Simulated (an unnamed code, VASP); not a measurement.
# Sn4Pd: VASP beside the unnamed code

Aim: how closely do two programs agree when they are given the same cell, functional and k mesh? The cell comes out of the VASP series on this material, whose earlier steps may have relaxed, scaled or displaced it; both programs get it as it stands.

Method: plane waves, with VASP 6.6.1 beside it; zone-centre phonons at PBE with D3(BJ), in the unnamed code.

### Step 1. Set-up

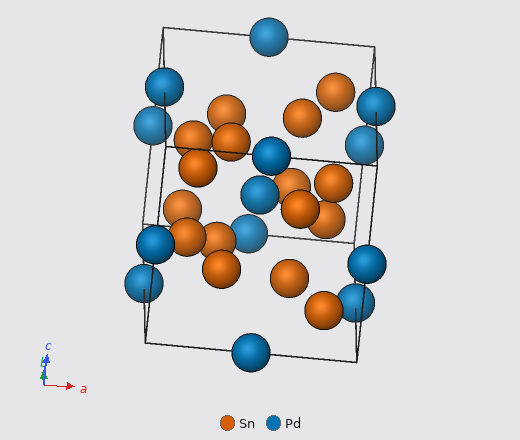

Start, viewed slightly off an axis; tin orange, palladium blue. This picture shows the conventional cell, with its axes. Some periodic images of atoms are drawn too.

### Step 2. The unnamed code: zone-centre phonons, PBE with D3(BJ)

The unnamed code runs on its default PAW (the set named soft_2) files.

Second derivatives magnify differences that forces hide, and they need a tight electronic threshold.

input.yaml

```yaml
crystal:
  lattice:
    - [3.23781762, -5.78584988, 0.0]
    - [3.23781762, 5.78584988, 0.0]
    - [0.0, 0.0, 6.33514118]
  atoms:
    - { symbol: Sn, position: [0.041779275, 0.29799061, 0.830238114] }
    - { symbol: Sn, position: [0.70200939, 0.958220725, 0.169761886] }
    - { symbol: Sn, position: [0.541779275, 0.79799061, 0.669761886] }
    - { symbol: Sn, position: [0.20200939, 0.458220725, 0.330238114] }
    - { symbol: Sn, position: [0.458220725, 0.20200939, 0.669761886] }
    - { symbol: Sn, position: [0.79799061, 0.541779275, 0.330238114] }
    - { symbol: Sn, position: [0.958220725, 0.70200939, 0.830238114] }
    - { symbol: Sn, position: [0.29799061, 0.041779275, 0.169761886] }
    - { symbol: Pd, position: [0.5, 0.5, 0.0] }
    - { symbol: Pd, position: [0.0, 0.0, 0.5] }
hamiltonian:
  xc: pbe
  pseudopotentials: { kind: paw }
  dispersion: d3bj
kpoints:
  mp_grid: { grid: [6, 6, 5] }
scf:
  occupations: { method: methfessel_paxton, width: 0.2 }
phonons:
  method: dfpt
  qpoints: [[0, 0, 0]]
```

Started as:

```sh
$ dft run input.yaml --threads 4 --pin off --max-ram 9216MiB --backend cpu --events-out ev --progress --plain --runs-dir out
```

Numbers of over 12 decimals in the logs are rounded to 6 here.

Output:

```text
Engine: dft, aarch64-unknown-linux-gnu
Pseudopotentials: kind: paw
Pseudopotential: Sn, paw, valence charge 14, recommended cutoff 420 eV (normal), Sn.paw
Pseudopotential: Pd, paw, valence charge 18, recommended cutoff 420 eV (normal), Pd.paw
Functional definition: PBE
  parameter kappa = 0.804
  parameter beta = 0.066725
  exchange = pbe_x(kappa = kappa, mu = beta*pi^2/3)
  correlation = pbe_c(beta = beta)
Crystal: 10 atoms, lattice volume = 237.359 Å³
Basis set: ecut = 420 eV, 4637 PW (Γ), exchange–correlation on 96×96×96 points (8 copies of the dense FFT grid, shifted against one another)
Bands: 89, of which v1, the nominal top of the filled ones, is band 74 counted from 1 (73 counted from 0)
Symmetry: 8 space group operations
k-points: 92 of 180 (irreducible under 1 space group operation, time reversal used)
Non-local potential: Sn, projectors of the file, l = 0: 2, l = 1: 2, l = 2: 2, l = 3: 2
Non-local potential: Pd, projectors of the file, l = 0: 2, l = 1: 2, l = 2: 2, l = 3: 1
PAW form: soft (Blöchl's): semilocal exchange-correlation on the pseudo side does not see the compensation charge
PAW one-centre angular grid: Sn, 590 points (default); XC on 64 Gauss nodes
PAW one-centre angular grid: Pd, 590 points (default); XC on 64 Gauss nodes
Initial density: superposition of atomic densities (neutral atoms: chi_scale 0, normalization atom), corrected by the library's trained network
Initial wavefunctions: pseudopotential atomic-orbital guess
Functional: x = pbe(κ = 0.804, μ = 0.219515), c = pbe(β = 0.066725)
SCF iter   1: F=—  HF=-62145.962482 eV  |F-HF|=—  |Δ(HF+E_count)|=         —  Δρ=2.00e-3  dr2=6.09e-3  ethr=1.77e-3  ⟨swp⟩=6.4  Hψ=32425  notcnv=0
preconditioner: auto → Kerker (q_TF=auto, 2.522 Å⁻¹)  [metal: Δε(μ)=0.011 eV  Ē_g=17.772 eV  σ=0.200 eV  W_gap=0.05  n_scr=70 (ndim 8)  ℏωp=27.7 eV  f_vac=0.000  D(μ)=3.84/eV (n_scr^D=20)]
SCF iter   2: F=—  HF=-62145.964024 eV  |F-HF|=—  |Δ(HF+E_count)|=   1.54e-3  S|Δr|=    0.00e0  Δρ=1.20e-3  dr2=2.34e-3  ethr=4.11e-6  ⟨swp⟩=3.0  Hψ=16919  notcnv=0
SCF iter   3: F=—  HF=-62145.964580 eV  |F-HF|=—  |Δ(HF+E_count)|=   5.56e-4  S|Δr|=    0.00e0  Δρ=1.98e-4  dr2=1.01e-4  ethr=1.58e-6  ⟨swp⟩=2.0  Hψ=10008  notcnv=0
SCF iter   4: F=—  HF=-62145.964581 eV  |F-HF|=—  |Δ(HF+E_count)|=   1.69e-6  S|Δr|=    0.00e0  Δρ=7.26e-5  dr2=9.92e-6  ethr=6.82e-8  ⟨swp⟩=3.0  Hψ=14554  notcnv=0
SCF iter   5: F=—  HF=-62145.964494 eV  |F-HF|=—  |Δ(HF+E_count)|=   8.71e-5  S|Δr|=    0.00e0  Δρ=1.85e-5  dr2=1.22e-6  ethr=6.70e-9  ⟨swp⟩=2.0  Hψ=9998  notcnv=0
SCF iter   6: F=—  HF=-62145.964494 eV  |F-HF|=—  |Δ(HF+E_count)|=   8.91e-8  S|Δr|=    0.00e0  Δρ=5.71e-6  dr2=1.35e-7  ethr=8.23e-10  ⟨swp⟩=2.2  Hψ=14047  notcnv=0
SCF iter   7: F=—  HF=-62145.964494 eV  |F-HF|=—  |Δ(HF+E_count)|=   1.21e-8  S|Δr|=    0.00e0  Δρ=1.60e-6  dr2=1.43e-8  ethr=9.15e-11  ⟨swp⟩=3.0  Hψ=15272  notcnv=0
SCF iter   8: F=—  HF=-62145.964494 eV  |F-HF|=—  |Δ(HF+E_count)|=   1.48e-9  S|Δr|=    0.00e0  Δρ=5.49e-7  dr2=9.12e-10  ethr=9.63e-12  ⟨swp⟩=2.9  Hψ=14224  notcnv=0
SCF iter   9: F=—  HF=-62145.964494 eV  |F-HF|=—  |Δ(HF+E_count)|=  8.00e-11  S|Δr|=    0.00e0  Δρ=1.76e-7  dr2=1.12e-10  ethr=1.00e-12  ⟨swp⟩=3.0  Hψ=13847  notcnv=0
SCF iter  10: F=—  HF=-62145.964494 eV  |F-HF|=—  |Δ(HF+E_count)|=  2.18e-11  S|Δr|=    0.00e0  Δρ=6.85e-8  dr2=2.20e-11  ethr=1.00e-12  ⟨swp⟩=1.0  Hψ=7606  notcnv=0
SCF iter  11: F=-62145.964494 eV  HF=-62145.964494 eV  |F-HF|=1.46e-11  |Δ(HF+E_count)|=  2.91e-11  S|Δr|=    0.00e0  Δρ=2.38e-8  dr2=1.54e-12  ethr=1.00e-12  ⟨swp⟩=11.1  Hψ=41247  notcnv=0
SCF 1 converged in 11 iterations: F = -62145.964494 eV  dr2 = 1.54e-12
  greatest PAW one-centre occupation: 0.999 electrons in one spin orbital (limit 2), on the Pd atom at site 9 (counted from 0), in its partial waves of l = 0
DFPT response loops at Γ: preconditioner auto → Kerker (q_TF=auto, 2.522 Å⁻¹) (partly filled bands, converged f_vac=0.000); β = 1.00, the filter's whole step (`scf.mixing.beta` (0.50) is not read by the response loops under this deck's `scf.mixing.preconditioner`; to damp them name `kerker` or `kerker_dos`, under which they read `scf.mixing.beta`, and type it under 1.00, their step now; both keys bind the ground state too); Broyden in place of MSR1
SCF converged after 11 iterations
Stability not checked: this state was not tested for a lower state beside it, because cold or Methfessel-Paxton smearing, or corrected tetrahedra, fill the levels in a way that the test cannot read (fill_not_monotonic; see scf.lower_state_search)
Free energy (F): -62145.964494 eV
Harris-Foulkes:  -62145.964494 eV  (|F-HF|=1.46e-11)
Internal energy: -62145.965326 eV  (E = F + TS)
E sigma→0 (E₀):  -62145.964702 eV
Entropy (-TS):   0.000831 eV (0.083 meV/atom)
Fermi energy:    12.569351 eV
--- Per-component energies (eV) ---
  E_band       = -1029.059624
  E_kinetic    = 2526.332850
  E_local      = -11895.023281  (includes V_loc(G=0)·N_el)
  E_nonlocal   = 174.329412
  E_hartree    = 6432.424460
  E_xc         = -3401.748939
  E_vxc        = -1197.008829  (∫ρ·V_xc dr)
  E_paw        = -40591.941972  (= ΣΔE_a)
  E_vpaw       = -3502.539162  (= ΣTr[D̂ρ^β])
  E_aug_tail   = 0.000419  (compensation charges beyond the density's cutoff)
  E_ewald      = -15385.967281
  E_disp       = -4.370993  (pairwise vdW)
  E_smearing   = 0.000831  (= −TS)
  E_closure    = 0.000000  (closes the sum)
  Σ components = -62145.964494   (vs F -62145.964494, Δ=0.00e0)
--- Band table (eV; the first three rows and the last of 92) ---
  k-point 0: bands = [... 70 lower, 10.5425, 10.7492, 11.7311, 12.1485, 12.3748, 12.4559, 12.5380, 12.8738, ... 11 higher]
  k-point 1: bands = [... 70 lower, 10.2428, 10.2732, 11.0897, 12.5815, 13.0375, 13.2369, 13.2401, 14.1098, ... 11 higher]
  k-point 2: bands = [... 70 lower, 10.0981, 10.1362, 10.8743, 12.5878, 14.2477, 14.4823, 14.8741, 15.3807, ... 11 higher]
  k-point 91: bands = [... 70 lower, 11.6705, 11.8823, 12.0187, 12.5700, 13.0422, 13.0440, 13.5895, 13.7252, ... 11 higher]
--- Phonons (Γ-DFPT): 6 representative perturbations + reference, on 92 of 180 k-points (Σ response iterations 22) ---
  k mesh reduced under 1 symmetry operation, with k and −k counted as one. Each operation leaves every solved perturbation unchanged. A smaller set is not used because it would not reduce the number of displacements times k-points to solve
  ASR residual: 1.606e-4 → 0.000e0 eV/Å²; symmetrization residual: 8.083e-5 eV/Å²
  pairwise dispersion correction: d3bj (s6 = 1.0, s8 = 0.7875, a1 = 0.4289, a2_bohr = 4.4407), with the weights of each atom's references fixed at the reference crystal's, and the forces and stress that the weights' published response gives there kept as a pressure on the atom's counted neighbours (hamiltonian.dispersion)
  ASR residual per site (eV/Å²): 7.34e-5 7.34e-5 7.34e-5 7.34e-5 7.34e-5 7.34e-5 7.34e-5 7.34e-5 1.61e-4 1.61e-4
  Γ frequencies (cm⁻¹): 0.00 0.00 0.00 40.16 58.29 61.21 68.55 74.70 78.44 79.75 80.73 82.34 82.65 82.68 95.75 96.26 99.90 101.81 117.42 120.59 136.35 136.67 141.84 142.85 144.25 150.68 152.90 156.31 163.20 165.96
  non-analytic LO–TO correction: not included (Born effective charges unavailable; polar crystals: no LO–TO splitting at Γ)
--- Phonons (arbitrary-q DFPT): 1 explicit q-point ---
  q = [0, 0, 0] (of the zone-centre solve; hermiticity 2.06e-5, symmetrization 2.52e-6): -0.00 -0.00 -0.00 40.16 58.29 61.21 68.55 74.70 78.44 79.75 80.73 82.34 82.65 82.68 95.75 96.26 99.90 101.81 117.42 120.59 136.35 136.67 141.84 142.85 144.25 150.68 152.90 156.31 163.20 165.96
  sum rule: each row above includes the acoustic sum rule's correction from the zone centre's row sums; it moved no ω² by more than (0.64 cm⁻¹)²
```

The job ended after 10 min (4 threads of Arm Neoverse V1, shared host; peak memory 5.7 GiB).

(Part 1 of 3 ends here.)

[Lines on the potential files, build, host, timing and source positions are cut from VASP's logs without a mark.]

[Logs are printed without paths, hosts, clocks, repeated set-up lines and the standing remarks that a program may print on its own settings, such as how far it seeks lower states.]

[Hosts, paths, dates, database ids (printed as entryN), source tags and the programs' standing remarks are cut or masked in the printed files.]
